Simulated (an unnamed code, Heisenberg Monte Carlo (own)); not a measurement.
**FeNi3 (Awaruite): a mean-field model with two kinds of site, by hand**

Given the couplings of FeNi3 (Awaruite), at what temperature do the two kinds of site order in mean field, and which carries the larger order?

Calculated with the unnamed code; PBEsol; plane-wave spin-polarised DFT, collinear, default PAW files, exchange couplings from one run's states.

In doubt: couplings from runs with rigid moments are approximate, which bears on exchange couplings and what follows from them.

## 1. Set-up

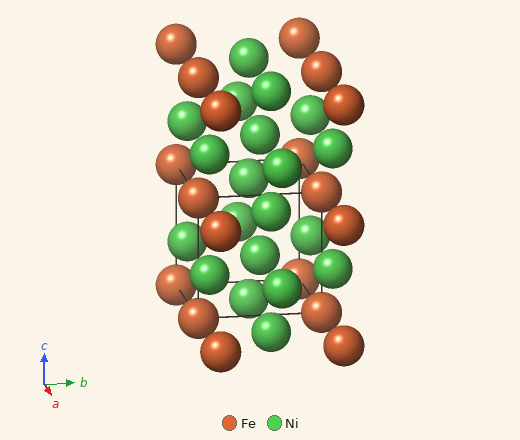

The starting structure, seen slightly off an axis (iron orange, nickel green). 2×1×2 cells are drawn. Some periodic images of atoms are drawn too.

## 2. Given

Contents of input.yaml:

```yaml
crystal:
  lattice:
    - [3.545, 0.0, 0.0]
    - [0.0, 3.545, 0.0]
    - [0.0, 0.0, 3.545]
  atoms:
    - { symbol: Fe, position: [0.0, 0.0, 0.0], spin: 2.9 }
    - { symbol: Ni, position: [0.0, 0.5, 0.5], spin: 0.7 }
    - { symbol: Ni, position: [0.5, 0.0, 0.5], spin: 0.7 }
    - { symbol: Ni, position: [0.5, 0.5, 0.0], spin: 0.7 }
magnetization:
  spin_polarized: true
kpoints:
  mp_grid: { grid: [12, 12, 12] }
  band_path:
    path:
      - [0.0, 0.0, 0.0]
      - [0.0, 0.5, 0.0]
      - [0.5, 0.5, 0.0]
      - [0.0, 0.0, 0.0]
      - [0.5, 0.5, 0.5]
      - [0.0, 0.5, 0.0]
      - [0.5, 0.5, 0.5]
    npoints: 11
hamiltonian:
  xc: pbesol
scf:
  occupations: { method: fermi_dirac, width: 0.1 }
  lower_state_search: "off"
output:
  write_bands: true
  eigenstates:
    nscf_kmesh: { grid: [12, 12, 12] }
    top_band: c70
    exchange_couplings: { magnetic: [{ species: Fe }, { species: Ni }] }
checkpoint:
  read: ground.run
```

On the command line:

```
$ dft run input.yaml --threads 4 --pin off --max-ram 8192MiB --backend cpu --events-out ev --progress --plain --runs-dir out
```

Numbers of over 12 decimals in the logs are rounded to 6 here.

The program printed:

```text
[...]
k-point 0 ↑: bands = [... 31 lower, 17.3949, 17.3949, 17.3949, 17.4590, 17.4590, 17.4590, 20.1786, 20.1786, ... 6 higher]
  k-point 1 ↑: bands = [... 31 lower, 17.2287, 17.2520, 17.3877, 17.3877, 17.3949, 17.4591, 19.7102, 20.4716, ... 6 higher]
  k-point 2 ↑: bands = [... 31 lower, 17.1240, 17.2172, 17.2502, 17.2502, 17.3950, 17.4593, 18.6651, 21.1791, ... 6 higher]
  k-point 83 ↓: bands = [... 31 lower, 17.5311, 18.1440, 18.1440, 18.1440, 18.9109, 18.9109, 18.9109, 19.2132, ... 6 higher]
[key lines of the parts left out:]
SCF converged after 2 iterations
Magnetization: 4.8013 μB (37.4006 up, 32.5994 down)
Free energy (F): -21864.084544 eV
Fermi energy:    18.070950 eV
```

Wall time 21 min (4 threads of Arm Neoverse V2, shared host); peak memory 3 GiB; 85 min of CPU time.

This run about the ferromagnetic state, at constrained moments, gave the couplings below, with E = −Σ J_ij e_i·e_j over ordered pairs of unit vectors. The magnetic atoms fall into two kinds: Fe(A) (Fe1) and Ni(B) (Ni2, Ni3 and Ni4). For one atom of each kind the table lists the shells whose term z × |J| reaches 10 % of the larger total from either end (a cut chosen so that the result stays within 4 % of the full sum); s is +1 for parallel and −1 for opposed moments in this state.

| from | to | distance (Å) | z | s | J (meV) | z s J (meV) |
| --- | --- | --- | --- | --- | --- | --- |
| Fe(A) | Fe(A) | 5.01 | 12 | +1 | -6.37 | -76.4 |
| Fe(A) | Ni(B) | 2.51 | 12 | +1 | 17.4 | 209 |
| Fe(A) | Ni(B) | 4.34 | 24 | +1 | 2.33 | 55.9 |
| Ni(B) | Fe(A) | 2.51 | 4 | +1 | 17.4 | 69.6 |
| Ni(B) | Fe(A) | 4.34 | 8 | +1 | 2.33 | 18.6 |
| Ni(B) | Ni(B) | 2.51 | 8 | +1 | 3.98 | 31.8 |

## 3. The molecular fields

Let m_A and m_B be the thermal means along each atom's own direction. Each pair counts twice, so an atom of kind a feels h_a = 2 Σ_b M_ab m_b, with M_ab the sum of z s J from a to the atoms of kind b. For classical unit spins m_a ≈ h_a/(3 k_BT) near the transition, so order sets in where k_BT = (2/3) λ, with λ the largest eigenvalue of M.

| M (meV) | to Fe(A) | to Ni(B) |
| --- | --- | --- |
| from Fe(A) | -76.44 | 264.7 |
| from Ni(B) | 88.24 | 31.84 |

λ = (M_AA + M_BB)/2 + √[((M_AA − M_BB)/2)² + M_AB M_BA] = -22.30 + √[(-54.14)² + 23359] = 140 meV, so T = 2 × 139.8 / (3 × 0.08617) = 1082 K. The program, with all shells, gives 1079 K.

## 4. Summary of results

```json
{"largest eigenvalue of M": "140 meV", "mean-field temperature by hand": "1082 K", "mean-field temperature of the program": "1079 K"}
```

In words: The 2 × 2 matrix gives a mean-field temperature of 1082 K, 0.28 % from the program's value. The eigenvector has m_B/m_A = 0.82: just below the transition Fe(A) carries the larger order. With fluctuations the other estimates are 779 K by Tyablikov, 785 K by Monte Carlo (own code), smoothed heat-capacity peak and 850 K by its susceptibility peak.

**Limits.** On simple test lattices, Monte Carlo cells of this size put the heat-capacity peak about 5 % under the transition. In sibling runs with other settings (the kind of rotation, doping and strain; 9 of 9 at rigid moments) the mean-field temperature, where this order stays the lowest by its couplings, runs from 330 to 1108 K. This exercise is set only for crystals whose listed pairs give the program's mean-field value within 4 %, so that agreement is no test of the method. Temperatures are for classical spins of fixed length. Moments collapsed or turned in other starts, so a Heisenberg model is a rough guide here. The cell is a database entry; whether it is the phase that this substance takes at low temperature was not checked, so the results belong to this structure alone. The program's own search for lower states was off in the run that this rests on.

[Logs and program files are shortened in this print: banners, set-up blocks, solver, clock and traceback lines can be left out without a mark of their own.]

[Logs are printed without paths, hosts, clocks, repeated set-up lines and the standing remarks that a program may print on its own settings, such as how far it seeks lower states.]

[Hosts, paths, dates, database ids (printed as entryN), source tags and the programs' standing remarks are cut or masked in the printed files.]

[Where a cell is said to come from a database of computed structures, the database is the Materials Project.]
